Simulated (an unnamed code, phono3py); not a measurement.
## SrCl2: kappa at 300 K against mesh points along each axis, fitted and tested on a withheld row

System: SrCl2, 1 Sr and 2 Cl in the cell, space group Fm-3m. Cell as run: a = 5.078, b = 5.078, c = 5.078 Å, angles 60.0, 60.0, 60.0°, 3 atoms. From the study “SrCl2 (Fm-3m): thermal conductivity with phono3py”.

Method: DFT RPBE, scalar-relativistic, plane waves, PAW; PAW set soft_1 (phono3py 4.10.0). The last step of the mesh series (23 to 29) moves κ at 300 K by +1.7 %, while the coarsest mesh gives 50 % of the densest value. A measured thermal conductivity near room temperature is 2.3 W/m/K (arXiv:1611.05481); the calculated 0.972 W/m/K differs by -58 %. The relaxed cell is 9 % larger in volume than the database cell, which softens most phonons and usually lowers κ; no run here tested that.

The table, with one value held back:

| mesh points along each axis | kappa at 300 K (W/m/K) |
| --- | --- |
| 3 | 0.5097 |
| 5 | 0.7216 |
| 7 | 0.8496 |
| 11 | 0.9042 |
| 13 | 0.9295 |
| 17 | ? |
| 23 | 1.0000 |
| 29 | 1.0170 |

Q: Choose a law, fit it, and give the withheld kappa at 300 K (mesh points along each axis = 17).

**Law.** Long-wave acoustic modes are sampled better as the mesh grows, and once it is fine enough the error, of either sign, shrinks roughly as 1/N, with N the points along one axis; the coarsest meshes are left out. In symbols, κ = c0 + c1 (10/N), with kappa at 300 K in W/m/K.

**Fit.** Least squares on 4 rows: the means are 0.614482 for 10/N and 0.962675 for the value; the sums about the means are Sxx = 0.215746 and Sxy = -0.0437172. So c1 = Sxy/Sxx = -0.202633 and c0 = 0.962675 − c1 × 0.614482 = 1.08719.

| mesh points along each axis | 10/N | computed | fit | computed − fit |
| --- | --- | --- | --- | --- |
| 11 | 0.90909 | 0.9042 | 0.90298 | 0.00122 |
| 13 | 0.76923 | 0.9295 | 0.93132 | -0.00182 |
| 23 | 0.43478 | 1.0000 | 0.99909 | 0.00091 |
| 29 | 0.34483 | 1.0170 | 1.01732 | -0.00032 |

The intercept, 1.09 W/(m K), estimates κ on an infinitely fine mesh; it is a rough extrapolation, since κ also wobbles from mesh to mesh.

**Prediction.** At mesh points along each axis = 17, 10/N = 0.58824, so the law predicts 0.96799 W/m/K. The computed value is 0.9638 W/m/K, 0.00419 below the prediction (0.4 % of it). The row lies between fitted rows, so this is an interpolation. The miss is 3.5 times the rms residual of the fit, 0.00120.

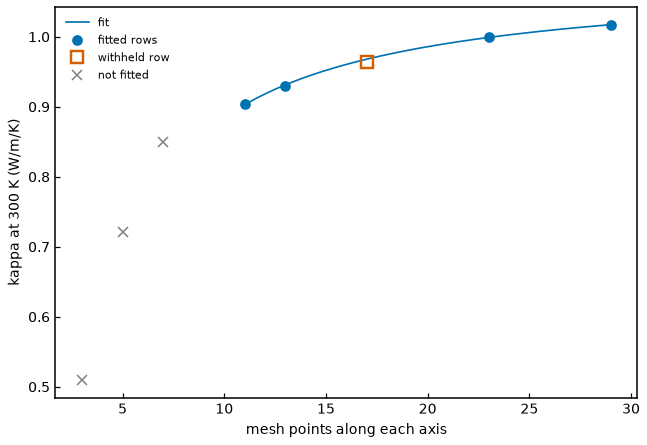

The rows, the fitted law and the withheld row.

Measured cost of this study's runs, whether or not they are used above (RPBE, SrCl2), all on 8 threads of Arm Neoverse N1, shared host:

| program | run | atoms | k-mesh | cutoff | q-mesh | supercell | third-order supercell | dense mesh | runs | wall time |
| --- | --- | --- | --- | --- | --- | --- | --- | --- | --- | --- |
| unnamed code | SCF | 3 | 4×4×4 | 420 eV | – | – | – | – | 1 | 1.1 s |
| unnamed code | cell relaxation | 3 | 6×6×6 | 420 eV | – | – | – | – | 3 | 1.4 to 2.3 s each |
| unnamed code | DFPT phonons | 3 | 4×4×4 | 420 eV | 2×2×2 | – | – | – | 1 | 16 s |
| unnamed code | finite-displacement phonons and thermal conductivity | 3 in the unit cell | 4×4×4 | 420 eV | 4×4×4 | – | 2×2×2 | 15×15×15 | 1 | 4.5 min |
| phono3py | three-phonon scattering from given force constants | 3 in the unit cell | – | – | – | 4×4×4 | 2×2×2 | 15×15×15 | 2 | 7.7 to 9.9 s each |
| phono3py | three-phonon scattering from given force constants | 3 in the unit cell | – | – | – | 4×4×4 | 2×2×2 | 11×11×11 | 1 | 3.2 s |
| phono3py | three-phonon scattering from given force constants | 3 in the unit cell | – | – | – | 4×4×4 | 2×2×2 | 13×13×13 | 1 | 5.4 s |
| phono3py | three-phonon scattering from given force constants | 3 in the unit cell | – | – | – | 4×4×4 | 2×2×2 | 17×17×17 | 1 | 18 s |
| phono3py | three-phonon scattering from given force constants | 3 in the unit cell | – | – | – | 4×4×4 | 2×2×2 | 23×23×23 | 1 | 89 s |
| phono3py | three-phonon scattering from given force constants | 3 in the unit cell | – | – | – | 4×4×4 | 2×2×2 | 29×29×29 | 1 | 5.5 min |

[Hosts, paths, dates, database ids (printed as entryN), source tags and the programs' standing remarks are cut or masked in the printed files.]

[A step with changed settings may run another functional than the one named; its input shows which.]
